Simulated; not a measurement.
# C2H7BSiZn: a spread of methods and bases, part 2 of 2

Gaussian basis; the settings change from run to run. The steps go on from the part before.

### 8 r2SCAN50/6-31G

Set apart from the defaults: multiplicity 3.

in.yaml

```yaml
crystal:
  periodic: [false, false, false]
  atoms:
    - {symbol: C, position_ang: [-2.363069, 0.985711, 0.156481]}
    - {symbol: Zn, position_ang: [-0.524211, 0.400122, 0.311034]}
    - {symbol: C, position_ang: [1.358526, -0.058890, 0.698129]}
    - {symbol: B, position_ang: [2.290711, 0.174505, -0.414234]}
    - {symbol: Si, position_ang: [1.215261, -1.423868, -0.626573]}
    - {symbol: H, position_ang: [-3.046901, 0.189668, 0.457459]}
    - {symbol: H, position_ang: [-2.584721, 1.254550, -0.878580]}
    - {symbol: H, position_ang: [-2.547650, 1.858483, 0.785547]}
    - {symbol: H, position_ang: [1.469730, 0.103804, 1.770286]}
    - {symbol: H, position_ang: [3.281812, 0.776404, -0.669716]}
    - {symbol: H, position_ang: [-0.163345, -1.429586, -1.227631]}
    - {symbol: H, position_ang: [1.613867, -2.830903, -0.362192]}
basis:
  gaussian: {orbitals: 6-31G}
magnetization: {spin_polarized: true, initial_magnetization: 2}
hamiltonian: {xc: {name: r2SCAN50}}
output: {forces: true}
```

Run with:

```
> dft run in.yaml --threads 4 --pin off --events-out ev --progress --plain --max-ram 10444MiB
```

The log of the run:

```text
Functional definition: r2SCAN50
  name "r2SCAN50"
  cite "Bursch, Neugebauer, Ehlert & Grimme, J. Chem. Phys. 156, 134105 (2022) doi:10.1063/5.0086040"
  cite "Furness, Kaplan, Ning, Perdew & Sun, J. Phys. Chem. Lett. 11, 8208 (2020) doi:10.1021/acs.jpclett.0c02405"
  cite "Furness, Kaplan, Ning, Perdew & Sun, J. Phys. Chem. Lett. 11, 9248 (2020) doi:10.1021/acs.jpclett.0c03077"
  parent r2scan
  parameter a = 0.5
  parameter k0 = 0.174
  parameter k1 = 0.065
  parameter a1 = 4.9479
  exchange = (1 - a)*r2scan_x(k0 = k0, k1 = k1, a1 = a1) + a*exact_x
  correlation = r2scan_c
1031 factors; integrals over basis functions are off by at most 2.2e-4 eV
mean field evaluation 1: about -59134.3961 eV, gradient 3.4e1 eV
mean field evaluation 2: about -59134.6590 eV, gradient 3.4e1 eV
mean field evaluation 4: about -59140.2195 eV, gradient 1.6e0 eV
mean field evaluation 8: about -59140.2520 eV, gradient 2.5e-1 eV
mean field evaluation 16: about -59140.2573 eV, gradient 4.6e-3 eV
mean field evaluation 32: about -59139.2157 eV, gradient 5.8e0 eV
mean field -59140.25728859 eV, -2173.3643686496 hartree, gradient 4.3e-5 eV, S^2 2.009626; 4 other end points of the search recorded, 0 dependent functions left out
the calculation of the forces begins
reference -59140.25729919 eV, -2173.3643690391 hartree; 35, 33 occupied and 48, 50 virtual orbitals, 1031 factors
Total energy: -59140.25729919 eV, -2173.3643690391 hartree
Atom 0 at    -2.363069     0.985711     0.156481 Å, force     0.231609    -0.191165    -0.193636 eV/Å
Atom 1 at    -0.524211     0.400122     0.311034 Å, force    -0.190787     0.905144     0.487679 eV/Å
Atom 2 at     1.358526    -0.058890     0.698129 Å, force    -2.864258     1.297735     0.777262 eV/Å
Atom 3 at     2.290711     0.174505    -0.414234 Å, force     1.943823     3.886884    -0.279956 eV/Å
Atom 4 at     1.215261    -1.423868    -0.626573 Å, force    -0.276435    -3.669598     0.299436 eV/Å
Atom 5 at    -3.046901     0.189668     0.457459 Å, force     0.058261     0.180014    -0.052548 eV/Å
Atom 6 at    -2.584721     1.254550    -0.878580 Å, force    -0.077880    -0.004293     0.201890 eV/Å
Atom 7 at    -2.547650     1.858483     0.785547 Å, force     0.035759    -0.168450    -0.120295 eV/Å
Atom 8 at     1.469730     0.103804     1.770286 Å, force     1.199758    -1.501067    -0.183662 eV/Å
Atom 9 at     3.281812     0.776404    -0.669716 Å, force    -0.121921    -0.696218    -0.491586 eV/Å
Atom 10 at    -0.163345    -1.429586    -1.227631 Å, force     0.292968     0.126229    -0.604043 eV/Å
Atom 11 at     1.613867    -2.830903    -0.362192 Å, force    -0.230899    -0.165214     0.159458 eV/Å
Dipole moment:    -0.328680    -0.207789     0.085117 e Å
```

Run time: 4.7 s. Hardware: 4 threads of Intel Xeon Platinum 8488C, shared host.

Largest force 4.355 eV/Å, dipole 1.91 D, ⟨S²⟩ 2.010.

### 9 PBE0-DH/6-31G

Set apart from the defaults: density fitting with def2-universal-jkfit, relativity set to scalar, the search for lower states set to full.

in.yaml, as its differences from that of step 8:

```diff
@@ -16,5 +16,5 @@
 basis:
-  gaussian: {orbitals: 6-31G}
-magnetization: {spin_polarized: true, initial_magnetization: 2}
-hamiltonian: {xc: {name: r2SCAN50}}
+  gaussian: {orbitals: 6-31G, fitting: {mean_field: def2-universal-jkfit}}
+hamiltonian: {xc: {name: PBE0-DH}, pseudopotentials: {relativity: scalar}}
+scf: {lower_state_search: full}
 output: {forces: true}
```

The command is unchanged.

The log of the run:

```text
Functional definition: PBE0-DH
  name "PBE0-DH"
  cite "Brémond & Adamo, J. Chem. Phys. 135, 024106 (2011) doi:10.1063/1.3604569"
  cite "Perdew, Burke & Ernzerhof, Phys. Rev. Lett. 77, 3865 (1996) doi:10.1103/PhysRevLett.77.3865"
  parameter a = 1/2
  parameter c = 1/8
  exchange = (1 - a)*pbe_x + a*exact_x
  correlation = (1 - c)*pbe_c + c*(mp2_os + mp2_ss)
743 factors; integrals over basis functions are off by at most 7.5e-2 eV
mean field evaluation 1: about -59499.8995 eV, gradient 4.8e1 eV
mean field evaluation 2: about -59499.8976 eV, gradient 4.8e1 eV
mean field evaluation 4: about -59505.2307 eV, gradient 5.4e0 eV
mean field evaluation 8: about -59505.2785 eV, gradient 1.0e-1 eV
mean field evaluation 16: about -59505.2785 eV, gradient 7.4e-6 eV
mean field evaluation 32: about -59505.2785 eV, gradient 1.4e-3 eV
mean field -59505.27849121 eV, -2186.7786504256 hartree, gradient 2.0e-6 eV, S^2 0.000000; 2 other end points of the search recorded, 0 dependent functions left out
13 core orbitals not correlated, not the lowest: weight in the atoms' cores, before any rotation towards them, 1.000 or more for the frozen orbitals, at most 0.000 for the correlated occupied ones
reference -59505.27851404 eV, -2186.7786512646 hartree; 21, 21 occupied and 49, 49 virtual orbitals, 743 factors
second order -19.65705032 eV of doubles, -0.00000000 eV of singles
the calculation of the forces begins
Total energy: -59507.73564533 eV, -2186.8689491740 hartree
Relativity: scalar
Atom 0 at    -2.363069     0.985711     0.156481 Å, force     0.525044    -0.230893     0.028318 eV/Å
Atom 1 at    -0.524211     0.400122     0.311034 Å, force    -0.099509     0.384149     0.181423 eV/Å
Atom 2 at     1.358526    -0.058890     0.698129 Å, force    -0.781429     0.966606     0.623022 eV/Å
Atom 3 at     2.290711     0.174505    -0.414234 Å, force     0.453350     0.671700     0.136990 eV/Å
Atom 4 at     1.215261    -1.423868    -0.626573 Å, force     0.033655    -1.315771    -0.664244 eV/Å
Atom 5 at    -3.046901     0.189668     0.457459 Å, force    -0.024808     0.033093    -0.005250 eV/Å
Atom 6 at    -2.584721     1.254550    -0.878580 Å, force    -0.027743     0.014477     0.018584 eV/Å
Atom 7 at    -2.547650     1.858483     0.785547 Å, force    -0.012519    -0.008603    -0.016179 eV/Å
Atom 8 at     1.469730     0.103804     1.770286 Å, force     0.172108    -0.189884    -0.164253 eV/Å
Atom 9 at     3.281812     0.776404    -0.669716 Å, force    -0.110833    -0.105698    -0.031830 eV/Å
Atom 10 at    -0.163345    -1.429586    -1.227631 Å, force    -0.177271    -0.019652    -0.110379 eV/Å
Atom 11 at     1.613867    -2.830903    -0.362192 Å, force     0.049956    -0.199523     0.003799 eV/Å
Dipole moment:    -0.253656     0.053348     0.187482 e Å
```

Run time: 2.9 s. Hardware: 4 threads of Intel Xeon Platinum 8488C, shared host.

Largest force 1.474 eV/Å, dipole 1.54 D.

### 10 B3LYP5/cc-pVTZ

This run has multiplicity 3, density fitting with def2-universal-jkfit, a point charge of 1.00 e beside it.

in.yaml, as its differences from that of step 9:

```diff
@@ -16,5 +16,5 @@
 basis:
-  gaussian: {orbitals: 6-31G, fitting: {mean_field: def2-universal-jkfit}}
-hamiltonian: {xc: {name: PBE0-DH}, pseudopotentials: {relativity: scalar}}
-scf: {lower_state_search: full}
+  gaussian: {orbitals: cc-pVTZ, fitting: {mean_field: def2-universal-jkfit}, point_charges: [{charge: 1.00, position_ang: [5.911, -0.213, -0.531]}]}
+magnetization: {spin_polarized: true, initial_magnetization: 2}
+hamiltonian: {xc: {name: B3LYP5}}
 output: {forces: true}
```

The command is unchanged.

The log of the run:

```text
Functional definition: B3LYP5
  name "B3LYP5"
  cite "Stephens, Devlin, Chabalowski & Frisch, J. Phys. Chem. 98, 11623 (1994) doi:10.1021/j100096a001"
  cite "Becke, Phys. Rev. A 38, 3098 (1988) doi:10.1103/PhysRevA.38.3098"
  cite "Lee, Yang & Parr, Phys. Rev. B 37, 785 (1988) doi:10.1103/PhysRevB.37.785"
  cite "Vosko, Wilk & Nusair, Can. J. Phys. 58, 1200 (1980) doi:10.1139/p80-159"
  parameter a0 = 0.2
  parameter ax = 0.72
  parameter ac = 0.81
  exchange = (1 - a0 - ax)*slater_x + ax*b88_x + a0*exact_x
  correlation = (1 - ac)*vwn5_c + ac*lyp_c
743 factors; integrals over basis functions are off by at most 1.1e0 eV
mean field evaluation 1: about -59123.5140 eV, gradient 8.9e1 eV
mean field evaluation 2: about -58973.9623 eV, gradient 2.0e2 eV
mean field evaluation 4: about -59138.0218 eV, gradient 5.1e1 eV
mean field evaluation 8: about -59155.1829 eV, gradient 1.7e0 eV
mean field evaluation 16: about -59155.1995 eV, gradient 4.7e-3 eV
mean field -59155.19945532 eV, -2173.9134831487 hartree, gradient 4.6e-5 eV, S^2 2.005279; 2 other end points of the search recorded, 0 dependent functions left out
the calculation of the forces begins
reference -59155.19976835 eV, -2173.9134946522 hartree; 35, 33 occupied and 255, 257 virtual orbitals, 743 factors
Total energy: -59155.19976835 eV, -2173.9134946522 hartree
Atom 0 at    -2.363069     0.985711     0.156481 Å, force    -0.254942     0.049188    -0.196548 eV/Å
Atom 1 at    -0.524211     0.400122     0.311034 Å, force    -0.602287     0.742328     0.423574 eV/Å
Atom 2 at     1.358526    -0.058890     0.698129 Å, force    -1.578016     0.556761    -0.007023 eV/Å
Atom 3 at     2.290711     0.174505    -0.414234 Å, force     2.135612     1.960389    -0.045326 eV/Å
Atom 4 at     1.215261    -1.423868    -0.626573 Å, force    -0.301408    -2.186051     0.845814 eV/Å
Atom 5 at    -3.046901     0.189668     0.457459 Å, force     0.036177     0.026444    -0.002936 eV/Å
Atom 6 at    -2.584721     1.254550    -0.878580 Å, force    -0.033353     0.002411     0.056905 eV/Å
Atom 7 at    -2.547650     1.858483     0.785547 Å, force     0.056747    -0.056566    -0.019602 eV/Å
Atom 8 at     1.469730     0.103804     1.770286 Å, force     0.803803    -1.210329     0.035115 eV/Å
Atom 9 at     3.281812     0.776404    -0.669716 Å, force    -0.009212    -0.078064    -0.658471 eV/Å
Atom 10 at    -0.163345    -1.429586    -1.227631 Å, force     0.449801     0.120478    -0.508087 eV/Å
Atom 11 at     1.613867    -2.830903    -0.362192 Å, force    -0.135722     0.025125     0.047010 eV/Å
Dipole moment:    -1.090938    -0.204808     0.161554 e Å
```

Run time: 9 s. Hardware: 4 threads of Intel Xeon Platinum 8488C, shared host; peak memory 0.78 GiB.

Largest force 2.899 eV/Å, dipole 5.39 D, ⟨S²⟩ 2.005.

### 11 The runs in one table

| level | charge | multiplicity | geometry | functions | energy (eV) | time |
| --- | --- | --- | --- | --- | --- | --- |
| B2PLYP/6-31G* | 0 | 1 | relaxed, point charge | 114 | -59134.385 | 1.8 s |
| SPW92/pcseg-2 | 0 | 3 | relaxed | 278 | -59021.219 | 4.8 s |
| wB97X-V/def2-mTZVP | 0 | 1 | relaxed | 133 | -59154.230 | 3.9 s |
| BLYP/x2c-TZVPPall | 0 | 1 | shaken | 297 | -59623.839 | 4.2 s |
| B97M-V/x2c-TZVPPall | 0 | 1 | relaxed | 297 | -59615.150 | 73 s |
| r2SCANh/def2-TZVP | 0 | 1 | shaken | 220 | -59152.064 | 4.5 s |
| r2SCAN50/6-31G | 0 | 3 | relaxed | 83 | -59140.257 | 4.7 s |
| PBE0-DH/6-31G | 0 | 1 | relaxed | 83 | -59507.736 | 2.9 s |
| B3LYP5/cc-pVTZ | 0 | 3 | relaxed, point charge | 290 | -59155.200 | 9 s |

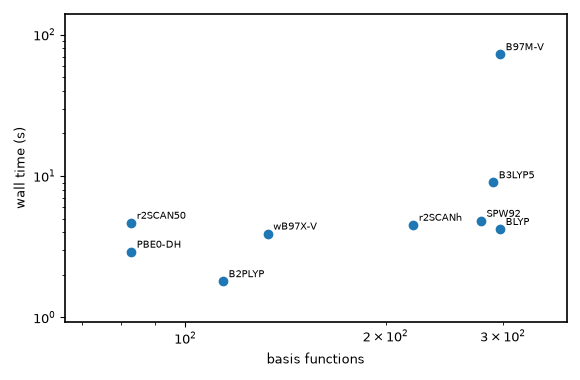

Wall time against the number of basis functions (shared host).

### 12 Results

What follows sums up all 2 parts.

```
                                         quantity                      value
                                             runs                          9
                                         quickest       B2PLYP/6-31G*, 1.8 s
                                          slowest  B97M-V/x2c-TZVPPall, 73 s
spread of total energies, same state and geometry                   460.9 eV
                  dipole, same state and geometry             1.40 to 1.56 D
```

**Reading.** Run time spans a factor of 40, from B2PLYP/6-31G* to B97M-V/x2c-TZVPPall. The jobs differ in tasks and options as well as level. Total energies at one charge and spin differ by 461 eV between levels, so only differences within one level mean anything. Some of these runs are scalar-relativistic and others not, which shifts the totals of all-electron atoms past neon by several eV an atom and more; core potentials, where a basis has them, take the core out of the total altogether. At the PBE0-D4/def2-TZVP geometry and in the same state, the sound runs without point charges leave forces up to 1.47 eV/Å (PBE0-DH/6-31G), against 14.6 eV/Å where the atoms were moved. At that geometry and state the dipole changes by 12 % between the lowest and highest value.
